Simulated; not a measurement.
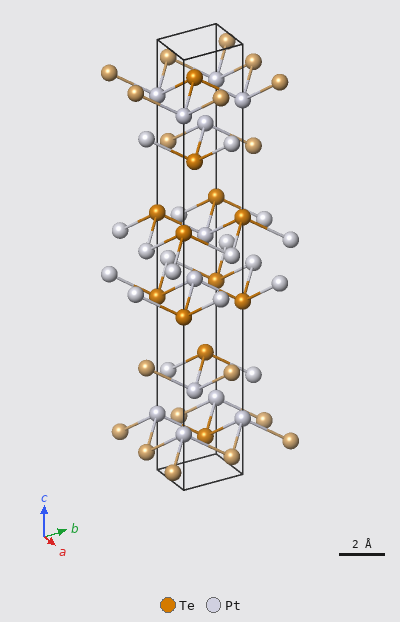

The input geometry (ball-and-stick view of the cell 3 times as large as that of the calculation, set on its symmetry axes, seen slightly off an axis; neighbours outside the cell are drawn fainter).

# Single-point calculation, with input and output: PtTe

System: PtTe (R-3m, 4 atoms in the cell).
Method: DFT, PBE, dispersion d4, plane waves, PAW, no spin polarisation.

The structure derives from an entry of the Crystallography Open Database. The geometry comes from this level: r2scan-rvv10. It belongs to a series of runs on one base structure; here: hamiltonian.dispersion = d4. Figures and captions count atoms from 1; the log counts them from 0 in places.

Input file
```yaml
crystal:
  lattice:
    - [1.9831261862, 1.1449584374, 6.7186548445]
    - [-1.9831261862, 1.1449584374, 6.7186548445]
    - [0.0, -2.2899168748, 6.7186548445]
  atoms:
    - { symbol: Te, position: [0.5977817108, 0.5977817108, 0.5977817108] }
    - { symbol: Te, position: [0.4022182892, 0.4022182892, 0.4022182892] }
    - { symbol: Pt, position: [0.8699064098, 0.8699064098, 0.8699064098] }
    - { symbol: Pt, position: [0.1300935902, 0.1300935902, 0.1300935902] }
kpoints:
  mp_grid: { grid: [6, 6, 6] }
hamiltonian:
  xc: pbe
  dispersion: d4
scf:
  occupations: { method: fermi_dirac, width: 0.02 }
  n_extra_bands: 5
output:
  forces: true
  stress: true
  eigenvalues: true
```

Command:
```bash
dft run input.yaml --threads 4 --pin off --max-ram 3686MiB --backend cpu --events-out ev --progress --plain --runs-dir out
```

The program's output
```
basis.fft_grid_basis auto: the FFT boxes are laid along the combinations [[1, 0, -1], [0, 1, -1], [0, 0, 1]] of the cell's own vectors, 3.966, 3.966 and 7.098 Å long. The dense box has 27×27×48 points. Along the cell's own vectors, as sized, it would have 48×48×48, 3.16 times as many. Of the 12 symmetry operations that the crystal satisfies within crystal.symmetry.tolerance (time reversal apart; of a slab, those that keep its plane) the dense box along the cell's own vectors carries 12, and the one as laid loses 8 of those. basis.fft_grid_basis: typed keeps the cell's own vectors: state it where this run's energies or levels are differenced outside the engine with another run's, or held beside a run that keeps those vectors.
scf.n_extra_bands = 5 over 34 filled bands (N_el = 68.0): the run solves 39 bands
Engine: dft, aarch64-unknown-linux-gnu
Pseudopotentials: kind: paw
Pseudopotential: Te, paw, valence charge 16, recommended cutoff 420 eV (normal), Te.paw
Pseudopotential: Pt, paw, valence charge 18, recommended cutoff 420 eV (normal), Pt.paw
Functional definition: PBE
  parameter kappa = 0.804
  parameter beta = 0.06672455060314922
  exchange = pbe_x(kappa = kappa, mu = beta*pi^2/3)
  correlation = pbe_c(beta = beta)
Crystal: 4 atoms, lattice volume = 91.532 Å³
Basis set: ecut = 420 eV, 1799 PW (Γ), FFT grids on a1−a3, a2−a3, a3, exchange–correlation on 54×54×96 points (8 copies of the dense FFT grid, shifted against one another)
Bands: 39, of which v1, the nominal top of the filled ones, is band 34 counted from 1 (33 counted from 0)
Symmetry: 12 space group operations
Space group: R-3m (ITA 166), of the structure as read, at distance tolerance 4.5e-5 Å
k-points: 32 of 216
Non-local potential: Te, projectors of the file, l = 0: 2, l = 1: 2, l = 2: 2, l = 3: 2
Non-local potential: Pt, projectors of the file, l = 0: 3, l = 1: 2, l = 2: 2, l = 3: 1
PAW form: soft (Blöchl's): semilocal exchange-correlation on the pseudo side does not see the compensation charge
PAW one-centre angular grid: Te, 590 points (default); XC on 64 Gauss nodes
PAW one-centre angular grid: Pt, 590 points (default); XC on 64 Gauss nodes
Initial density: superposition of atomic densities (neutral atoms: chi_scale 0, normalization atom), corrected by the library's trained network
Initial wavefunctions: pseudopotential atomic-orbital guess
Functional: x = pbe(κ = 0.804, μ = 0.2195149727645171), c = pbe(β = 0.06672455060314922)
SCF iter   1: F=—  HF=-39009.668878 eV  |F-HF|=—  |Δ(HF+E_count)|=         —  Δρ=4.25e-3  dr2=1.90e-2  ethr=1.77e-3  ⟨swp⟩=6.8  Hψ=4942  notcnv=0
preconditioner: auto → LDOS  [metal: Δε(μ)=0.064 eV  Ē_g=7.657 eV  σ=0.020 eV  W_gap=0.49  n_scr=28 (ndim 8)  ℏωp=22.0 eV  f_vac=0.022  D(μ)=3.71/eV (n_scr^D=28)  β→1.0]
SCF iter   2: F=—  HF=-39009.669325 eV  |F-HF|=—  |Δ(HF+E_count)|=   4.47e-4  Δρ=2.22e-3  dr2=4.17e-3  ethr=2.79e-5  ⟨swp⟩=3.0  Hψ=2611  notcnv=0  defer=23
SCF iter   3: F=—  HF=-39009.668179 eV  |F-HF|=—  |Δ(HF+E_count)|=   1.15e-3  Δρ=7.12e-4  dr2=8.21e-4  ethr=6.13e-6  ⟨swp⟩=2.3  Hψ=2228  notcnv=0  defer=23
SCF iter   4: F=—  HF=-39009.668024 eV  |F-HF|=—  |Δ(HF+E_count)|=   1.55e-4  Δρ=2.64e-4  dr2=1.27e-4  ethr=1.21e-6  ⟨swp⟩=2.0  Hψ=2056  notcnv=0  defer=23
SCF iter   5: F=—  HF=-39009.668012 eV  |F-HF|=—  |Δ(HF+E_count)|=   1.13e-5  Δρ=6.33e-5  dr2=8.37e-6  ethr=1.86e-7  ⟨swp⟩=2.2  Hψ=1514  notcnv=0  defer=23
SCF iter   6: F=—  HF=-39009.667996 eV  |F-HF|=—  |Δ(HF+E_count)|=   1.64e-5  Δρ=1.93e-5  dr2=3.90e-7  ethr=1.23e-8  ⟨swp⟩=2.0  Hψ=1692  notcnv=0  defer=23
SCF iter   7: F=-39009.667996 eV  HF=-39009.667996 eV  |F-HF|=2.25e-8  |Δ(HF+E_count)|=   8.96e-8  Δρ=5.10e-6  dr2=4.61e-8  ethr=1.47e-10  ⟨swp⟩=7.9  Hψ=5301  notcnv=0
SCF 1 converged in 7 iterations: F = -39009.667996 eV  dr2 = 4.61e-8
  greatest PAW one-centre occupation: 1.000 electrons in one spin orbital (limit 2), on the Pt atom at site 3 (counted from 0), in its partial waves of l = 0
```

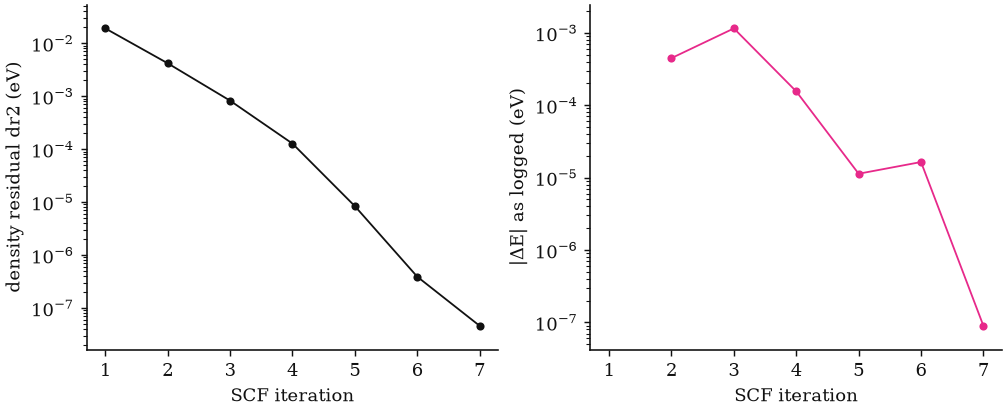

Convergence of the self-consistent field: density residual dr2 and size of the energy change against the SCF iteration. The residual falls at every step.

```
SCF converged after 7 iterations
Free energy (F): -39009.667996 eV
Harris-Foulkes:  -39009.667996 eV  (|F-HF|=2.25e-8)
Internal energy: -39009.663185 eV  (E = F + TS)
E sigma→0 (E₀):  -39009.665590 eV
Entropy (-TS):   -0.004811 eV (-1.203 meV/atom)
Fermi energy:    14.400737 eV
--- Per-component energies (eV) ---
  E_band       = -936.751305
  E_kinetic    = 1641.064686
  E_local      = -7072.424803  (includes V_loc(G=0)·N_el)
  E_nonlocal   = -221.503039
  E_hartree    = 3436.066734
  E_xc         = -773.992940
  E_vxc        = -816.487511  (∫ρ·V_xc dr)
  E_paw        = -28234.122693  (= ΣΔE_a)
  E_vpaw       = -1339.528417  (= ΣTr[D̂ρ^β])
  E_aug_tail   = -0.000042  (compensation charges beyond the density's cutoff)
  E_ewald      = -7782.323978
  E_disp       = -2.427110  (pairwise vdW)
  E_smearing   = -0.004811  (= −TS)
  E_closure    = 0.000000  (closes the sum)
  Σ components = -39009.667996   (vs F -39009.667996, Δ=0.00e0)
--- Forces (eV/Å), atoms counted from 1 ---
  atom   1  Te     0.00000000     0.00000000     0.23270779
  atom   2  Te    -0.00000000    -0.00000000    -0.23270779
  atom   3  Pt     0.00000000    -0.00000000    -0.05664282
  atom   4  Pt     0.00000000     0.00000000     0.05664282
  max |Σ_I F_I| component: 2.78e-17 eV/Å
--- Stress (GPa, compression-positive) ---
        0.522029      -0.000000       0.000000
       -0.000000       0.522029       0.000000
        0.000000       0.000000      -0.674330
  P = ⅓ Tr σ = 0.1232 GPa (1.232 kbar)
--- Band table (eV; the first three rows and the last of 32) ---
  k-point 0: bands = ["-84.0043", "-83.9828", "-38.3545", "-38.3545", "-38.2242", "-38.2242", "-38.1868", "-38.0856", "-22.9701", "-22.9701", "-22.9665", "-22.9665", "-22.9461", "-22.9461", "-22.9440", "-22.9440", "-22.9386", "-22.9367", "1.1263", "2.6196", "7.6313", "8.9394", "8.9394", "9.6190", "9.6190", "10.0083", "11.3719", "11.3719", "12.4365", "12.4365", "12.6604", "15.0822", "15.0822", "15.1661", "15.6219", "17.2083", "17.2083", "19.0361", "20.4848"]
  k-point 1: bands = ["-84.0030", "-83.9840", "-38.3585", "-38.3546", "-38.2507", "-38.2207", "-38.1612", "-38.0863", "-22.9701", "-22.9694", "-22.9669", "-22.9657", "-22.9467", "-22.9462", "-22.9443", "-22.9433", "-22.9380", "-22.9360", "1.4027", "2.7194", "7.8991", "8.9768", "9.0051", "9.3580", "9.9685", "10.0821", "10.8835", "11.0041", "12.3655", "12.4263", "12.7033", "13.3882", "14.9310", "15.0704", "15.8285", "16.5618", "16.9994", "19.5637", "20.1054"]
  k-point 2: bands = ["-83.9997", "-83.9873", "-38.3660", "-38.3537", "-38.2821", "-38.2142", "-38.1302", "-38.0899", "-22.9703", "-22.9680", "-22.9677", "-22.9640", "-22.9479", "-22.9462", "-22.9447", "-22.9421", "-22.9367", "-22.9347", "2.0638", "2.9538", "8.0109", "8.3390", "9.2513", "9.9415", "10.2529", "10.4234", "10.7861", "10.8612", "11.7992", "12.0914", "12.2968", "12.5252", "12.9654", "14.2600", "15.2128", "15.8241", "17.4428", "18.2758", "19.4544"]
  k-point 31: bands = ["-84.0043", "-83.9828", "-38.3545", "-38.3545", "-38.2242", "-38.2242", "-38.1868", "-38.0857", "-22.9701", "-22.9701", "-22.9665", "-22.9665", "-22.9465", "-22.9465", "-22.9436", "-22.9436", "-22.9391", "-22.9363", "1.6902", "1.7895", "8.9619", "8.9647", "8.9647", "9.5175", "9.5626", "9.5626", "11.3827", "11.3827", "12.4521", "12.4521", "12.7098", "12.7404", "15.6255", "15.6255", "16.3501", "16.3501", "17.8664", "18.9795", "19.2529"]
```

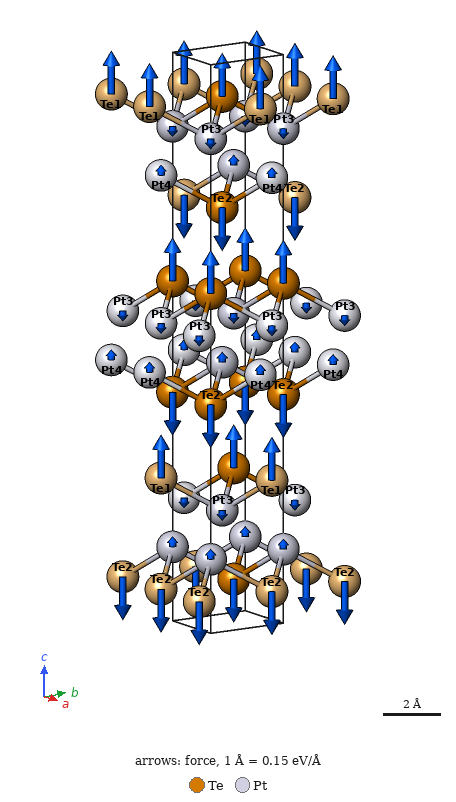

Forces on the atoms as blue arrows (ball-and-stick view of the cell 3 times as large as that of the calculation, set on its symmetry axes, seen slightly off an axis; neighbours outside the cell are drawn fainter; atoms are numbered from 1 in the order of the input). The largest act on Te1, Te2 (0.23 eV/Å). The geometry is not a stationary point of this energy.

Key numbers

```csv
quantity,value
outcome,converged
space group (tolerance 0.01 Å),R-3m (166)
electrons treated,68
free energy,−39009.6680 eV
Fermi energy,14.401 eV
band gap,none (metallic)
pressure,0.12 GPa
largest force (length of the vector),0.233 eV/Å
hardware,"4 threads of Arm Neoverse N1, 16 GiB of memory available, shared host"
wall time,2.8 s (CPU time 10 s)
peak memory,0.44 GiB
```

Notes

Settings chosen away from the usual ones: hamiltonian.dispersion = d4. Spin–orbit coupling is left out, which matters for Pt.
